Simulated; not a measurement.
Band-structure calculation, with input and output: GdZr

The run: band-structure calculation of GdZr (2 atoms in the cell). Method and program: DFT, LDA, PAW with the program's default frozen-core files, scalar-relativistic, spin-polarised.

The structure derives from a Materials Project entry. It belongs to a series of runs on one base structure; here: exchange couplings and spin waves by the force theorem, PAW files. Figures and captions count atoms from 1; the log counts them from 0 in places.

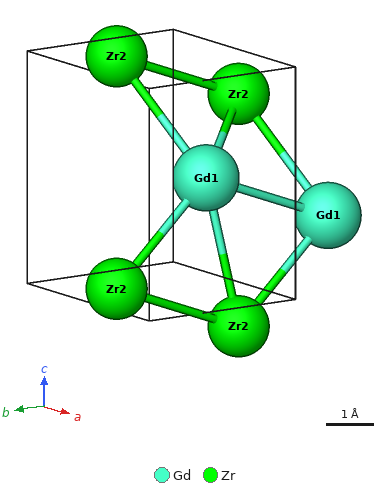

The structure as given in the input (ball-and-stick view of the cell of the calculation, repeated 2 × 1 × 1, seen at an oblique angle; atoms are numbered from 1 in the order of the input). Near neighbours in the crystal (not all of them lie inside the picture): Gd has 6 Gd at 3.39 Å and 6 Zr at 3.35 Å; Zr has 6 Gd at 3.35 Å and 6 Zr at 3.39 Å.

### The input
```yaml
crystal:
  lattice:
    - [3.3939075271, 0.0, 0.0]
    - [-1.6969537635, 2.9392101365, 0.0]
    - [0.0, 0.0, 5.446174]
  atoms:
    - { symbol: Gd, position: [0.6666666667, 0.3333333333, 0.5], spin: 7.1 }
    - { symbol: Zr, position: [0.3333333333, 0.6666666667, 0.0] }
magnetization:
  spin_polarized: true
kpoints:
  mp_grid: { grid: [9, 9, 12] }
  band_path:
    path:
      - [0.0, 0.0, 0.0]
      - [0.5, 0.0, 0.0]
      - [0.3333333333, 0.3333333333, 0.0]
      - [0.0, 0.0, 0.0]
      - [0.0, 0.0, 0.5]
      - [0.5, 0.0, 0.5]
      - [0.3333333333, 0.3333333333, 0.5]
      - [0.0, 0.0, 0.5]
      - [0.5, 0.0, 0.5]
    npoints: 8
scf:
  occupations: { method: fermi_dirac, width: 0.05 }
hamiltonian:
  xc: lda
  pseudopotentials: { kind: paw }
output:
  eigenvalues: false
  eigenstates:
    nscf_kmesh: { grid: [9, 9, 12] }
    top_band: c35
    exchange_couplings: { magnetic: [{ species: Gd }] }
```

Run as:
```bash
dft run input.yaml --threads 2 --pin off --max-ram 5120MiB --backend cpu --events-out ev --progress --plain --runs-dir out
```

### Output
```
settings of this run that can trade accuracy for cost: output.eigenvalues: false. Do not mix this run's numbers with those of runs without the same settings; the input reference describes each key
Engine: dft, x86_64-unknown-linux-gnu
Pseudopotentials: kind: paw
Pseudopotential: Gd, paw, valence charge 18, recommended cutoff 420 eV (normal), Gd.paw
Pseudopotential: Zr, paw, valence charge 12, recommended cutoff 420 eV (normal), Zr.paw
Functional definition: SPW92
  exchange = slater_x
  correlation = pw_c
Crystal: 2 atoms, lattice volume = 54.328 Å³
Basis set: ecut = 420 eV, 1087 PW (Γ)
Bands: 23, of which v1, the nominal top of the filled ones, is band 15 counted from 1 (14 counted from 0)
Symmetry: 12 space group operations
Space group: P-6m2 (ITA 187), of the structure as read, at distance tolerance 3.8e-5 Å
Magnetic group: BNS 187.209 (UNI 1439), of the structure as read, at distance tolerance 3.8e-5 Å
k-points: 84 of 972 (time reversal used)
Non-local potential: Gd, projectors of the file, l = 0: 3, l = 1: 2, l = 2: 2, l = 3: 3
Non-local potential: Zr, projectors of the file, l = 0: 3, l = 1: 2, l = 2: 2, l = 3: 2
PAW form: soft (Blöchl's): semilocal exchange-correlation on the pseudo side does not see the compensation charge
PAW frozen core: Gd, regenerated for the run's functional, and the local potential with it (the file was generated under x = pbe(κ = 0.804, μ = 0.2195149727645171), c = pbe(β = 0.06672455060314922))
PAW frozen core: Zr, regenerated for the run's functional, and the local potential with it (the file was generated under x = pbe(κ = 0.804, μ = 0.2195149727645171), c = pbe(β = 0.06672455060314922))
PAW one-centre angular grid: Gd, 590 points (default); XC on 64 Gauss nodes
PAW one-centre angular grid: Zr, 590 points (default); XC on 64 Gauss nodes
Initial density: superposition of atomic densities (chi_scale 0.1, normalization cell)
Starting moments: Σ|m| = 7.1 μB on 1 of 2 sites
Initial wavefunctions: pseudopotential atomic-orbital guess
Functional: x = slater, c = lda
iter 1 solved again at ethr=1.84e-3 eV; its pass at ethr=3.10e-3 eV (dr2=5.51e-1 eV) is discarded
SCF iter   1: F=—  HF=-13203.927287 eV  |F-HF|=—  |Δ(HF+E_count)|=         —  Δρ=2.40e-2 (↑1.09e-2 ↓2.40e-2)  dr2=5.47e-1  dr2_m=7.21e-2  M=7.147 μB ∫|m|=7.184 μB  β_m=0.30  ethr=1.84e-3  ⟨swp⟩=1.0  Hψ=19527  notcnv=0
Mixer restart at iter 1: flushing history
preconditioner: auto → Kerker (q_TF=auto, 2.471 Å⁻¹)  [metal: Δε(μ)=0.002 eV  Ē_g=9.303 eV  σ=0.050 eV  W_gap=0.01  n_scr=22 (ndim 8)  ℏωp=22.5 eV  f_vac=0.000  D(μ)=3.89/eV (n_scr^D=36)]
spin=Collinear: Kerker preconditioning applied to the charge; magnetization (m = ρ↑ − ρ↓) channel mixes plain (no charge-response kernel on spin).
SCF iter   2: F=—  HF=-13203.929970 eV  |F-HF|=—  |Δ(HF+E_count)|=   2.68e-3  Δρ=2.00e-2 (↑8.37e-3 ↓2.00e-2)  dr2=3.01e-1  dr2_m=5.83e-2  M=7.160 μB ∫|m|=7.206 μB  β_m=0.53  ethr=1.82e-3  ⟨swp⟩=2.0  Hψ=4964  notcnv=0  defer=5
SCF iter   3: F=—  HF=-13203.998965 eV  |F-HF|=—  |Δ(HF+E_count)|=   6.90e-2  Δρ=8.61e-3 (↑2.22e-3 ↓8.61e-3)  dr2=6.00e-2  dr2_m=8.22e-3  M=7.238 μB ∫|m|=7.315 μB  β_m=0.70  ethr=1.00e-3  ⟨swp⟩=2.7  Hψ=7871  notcnv=0  defer=1
SCF iter   4: F=—  HF=-13204.026943 eV  |F-HF|=—  |Δ(HF+E_count)|=   2.80e-2  Δρ=2.83e-3 (↑2.83e-3 ↓1.28e-3)  dr2=8.80e-3  dr2_m=9.27e-4  M=7.290 μB ∫|m|=7.379 μB  β_m=0.58  ethr=2.00e-4  ⟨swp⟩=3.1  Hψ=8922  notcnv=0
SCF iter   5: F=—  HF=-13204.020901 eV  |F-HF|=—  |Δ(HF+E_count)|=   6.04e-3  Δρ=9.16e-4 (↑6.75e-4 ↓9.16e-4)  dr2=8.85e-4  dr2_m=1.14e-4  M=7.298 μB ∫|m|=7.389 μB  β_m=0.79  ethr=2.93e-5  ⟨swp⟩=2.7  Hψ=7521  notcnv=0
SCF iter   6: F=—  HF=-13204.021332 eV  |F-HF|=—  |Δ(HF+E_count)|=   4.32e-4  Δρ=1.50e-4 (↑1.26e-4 ↓1.50e-4)  dr2=4.72e-5  dr2_m=2.06e-6  M=7.305 μB ∫|m|=7.396 μB  β_m=0.89  ethr=2.95e-6  ⟨swp⟩=2.0  Hψ=6743  notcnv=0
SCF iter   7: F=—  HF=-13204.021315 eV  |F-HF|=—  |Δ(HF+E_count)|=   1.70e-5  Δρ=4.21e-5 (↑4.21e-5 ↓3.81e-5)  dr2=4.78e-6  dr2_m=7.08e-8  M=7.307 μB ∫|m|=7.397 μB  β_m=0.95  ethr=1.57e-7  ⟨swp⟩=2.0  Hψ=6237  notcnv=0
SCF iter   8: F=—  HF=-13204.021315 eV  |F-HF|=—  |Δ(HF+E_count)|=   2.25e-7  Δρ=1.21e-5 (↑1.05e-5 ↓1.21e-5)  dr2=2.71e-7  dr2_m=1.31e-8  M=7.307 μB ∫|m|=7.397 μB  β_m=0.97  ethr=1.59e-8  ⟨swp⟩=2.3  Hψ=5825  notcnv=0
SCF iter   9: F=—  HF=-13204.021315 eV  |F-HF|=—  |Δ(HF+E_count)|=   7.00e-8  Δρ=4.17e-6 (↑2.43e-6 ↓4.17e-6)  dr2=5.57e-8  dr2_m=7.62e-10  M=7.307 μB ∫|m|=7.398 μB  β_m=0.98  ethr=9.02e-10  ⟨swp⟩=2.0  Hψ=6292  notcnv=0
SCF iter  10: F=-13204.021315 eV  HF=-13204.021315 eV  |F-HF|=5.33e-9  |Δ(HF+E_count)|=   1.69e-9  Δρ=2.59e-6 (↑3.85e-7 ↓2.59e-6)  dr2=5.55e-9  dr2_m=6.87e-10  M=7.307 μB ∫|m|=7.398 μB  ethr=1.86e-10  ⟨swp⟩=1.7  Hψ=10299  notcnv=0
SCF 1 converged in 10 iterations: F = -13204.021315 eV  dr2 = 5.55e-9
  greatest PAW one-centre occupation: 0.998 electrons in one spin orbital (limit 2), on the Gd atom at site 0 (counted from 0), in its partial waves of l = 0
```

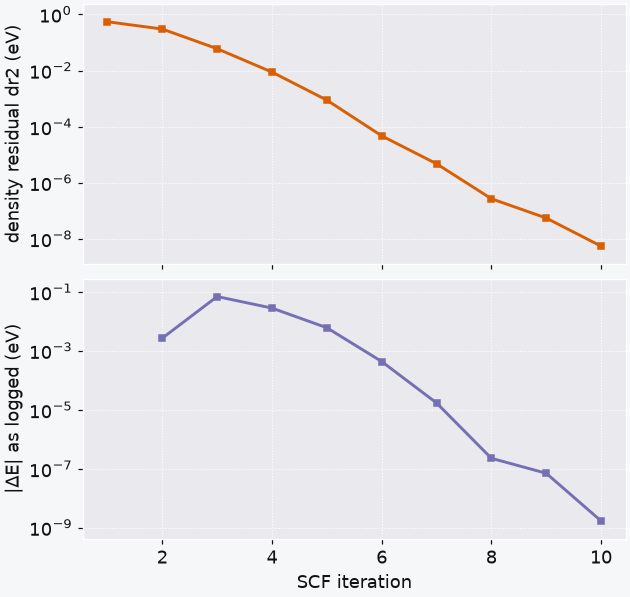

Convergence of the self-consistent field: density residual dr2 and size of the energy change against the SCF iteration. The residual falls at every step.

```
NSCF: frozen V_eff on 65 k-points
NSCF: frozen V_eff on 84 k-points
Exchange couplings: 0 of 2 parts done
Exchange couplings: 1 of 2 parts done
Exchange couplings: 0 of 4 parts done
Exchange couplings: 1 of 4 parts done
Exchange couplings: 2 of 4 parts done
Exchange couplings: 3 of 4 parts done
SCF converged after 10 iterations
Magnetization: 7.3074 μB (18.6537 up, 11.3463 down)
Absolute magnetization: 7.3998 μB (∫|ρ↑−ρ↓|, with the PAW one-centre terms)
Spin contamination: 0.0755 ħ² per cell (⟨S²⟩ above its minimum at these occupations)
Per-site moments (μB) at R_I (Å): [(7.140411534495132, 1.3838584348513772), (-0.020784397221285143, 1.3838584348513772)]
Free energy (F): -13204.021315 eV
Harris-Foulkes:  -13204.021315 eV  (|F-HF|=5.33e-9)
Internal energy: -13203.996297 eV  (E = F + TS)
E sigma→0 (E₀):  -13204.008806 eV
Entropy (-TS):   -0.025019 eV (-12.509 meV/atom)
Fermi energy:    13.073258 eV
--- Per-component energies (eV) ---
  E_band       = -115.765754
  E_kinetic    = 735.242154
  E_local      = -2752.288094  (includes V_loc(G=0)·N_el)
  E_nonlocal   = 382.734415
  E_hartree    = 1077.070276
  E_xc         = -390.484665
  E_vxc        = -441.410521  (∫ρ·V_xc dr)
  E_paw        = -9096.141364  (= ΣΔE_a)
  E_vpaw       = -194.180464  (= ΣTr[D̂ρ^β])
  E_aug_tail   = 0.000023  (compensation charges beyond the density's cutoff)
  E_ewald      = -3161.778475
  E_core_change = 1.649434  (= ΣΔE_core)
  E_smearing   = -0.025019  (= −TS)
  E_closure    = 0.000000  (closes the sum)
  Σ components = -13204.021315   (vs F -13204.021315, Δ=0.00e0)
--- Band table (eV; the first three rows and the last of 168) ---
  k-point 0 ↑: bands = ["-35.6703", "-31.5357", "-13.8182", "-13.4796", "-13.4796", "-8.9770", "-8.5699", "-8.5699", "7.9212", "8.8313", "8.9781", "8.9838", "8.9838", "9.0494", "9.0494", "9.0858", "10.4957", "14.1803", "14.1803", "14.4030", "14.5865", "15.1252", "15.1252"]
  k-point 1 ↑: bands = ["-35.6703", "-31.5358", "-13.8162", "-13.4796", "-13.4796", "-8.9815", "-8.5700", "-8.5700", "7.9766", "8.8318", "8.9768", "8.9842", "8.9842", "9.0496", "9.0496", "9.0858", "10.4886", "14.1564", "14.1564", "14.3405", "14.5024", "15.0265", "15.0265"]
  k-point 2 ↑: bands = ["-35.6702", "-31.5360", "-13.8106", "-13.4795", "-13.4795", "-8.9939", "-8.5702", "-8.5702", "8.1395", "8.8332", "8.9733", "8.9853", "8.9853", "9.0499", "9.0499", "9.0858", "10.4574", "14.1025", "14.1025", "14.1314", "14.3275", "14.8616", "14.8616"]
  k-point 83 ↓: bands = ["-35.6325", "-28.4586", "-13.7974", "-13.7884", "-13.7445", "-7.0418", "-7.0277", "-6.6213", "12.1743", "12.2759", "12.3834", "12.7270", "13.1530", "13.8097", "13.8949", "13.9362", "14.0668", "14.1083", "14.2113", "14.2256", "14.6744", "15.9134", "16.3265"]
settings of this run that can trade accuracy for cost: output.eigenvalues: false. Do not mix this run's numbers with those of runs without the same settings; the input reference describes each key
```

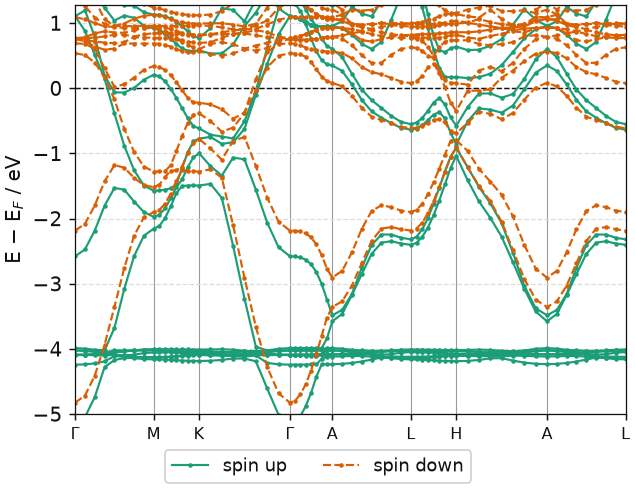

Band structure along Γ–M–K–Γ–A–L–H–A–L, with energies from the Fermi level. Bands cross the Fermi level: a metal at this level of theory.

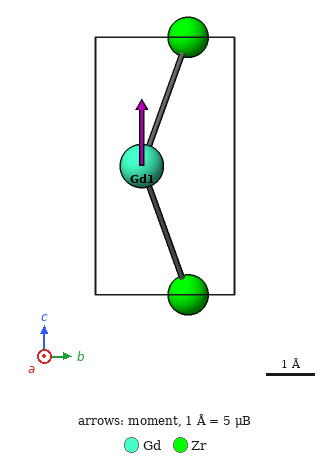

Magnetic moments of the sites as pink arrows (ball-and-stick view of the cell of the calculation, along the a axis; atoms are numbered from 1 in the order of the input); small moments hardly show. The run is collinear, so the axis drawn is arbitrary. Site moments: Gd1 (7.14 μB). They are counted near the atoms and needn't add up to the moment of the cell.

### Results in brief

| quantity | value |
| --- | --- |
| outcome | converged |
| space group (tolerance 0.01 Å) | P-6m2 (187) |
| electrons treated | 30 |
| free energy | −13204.0213 eV |
| Fermi energy | 13.073 eV |
| net moment of the cell | 7.31 μB |
| integrated absolute moment | 7.40 μB |
| electronic character | metal |
| hardware | 2 threads of Intel Xeon (Sapphire Rapids), 64 GiB of memory available, shared host |
| wall time | 3.7 min (CPU time 7 min) |
| peak memory | 1.9 GiB |
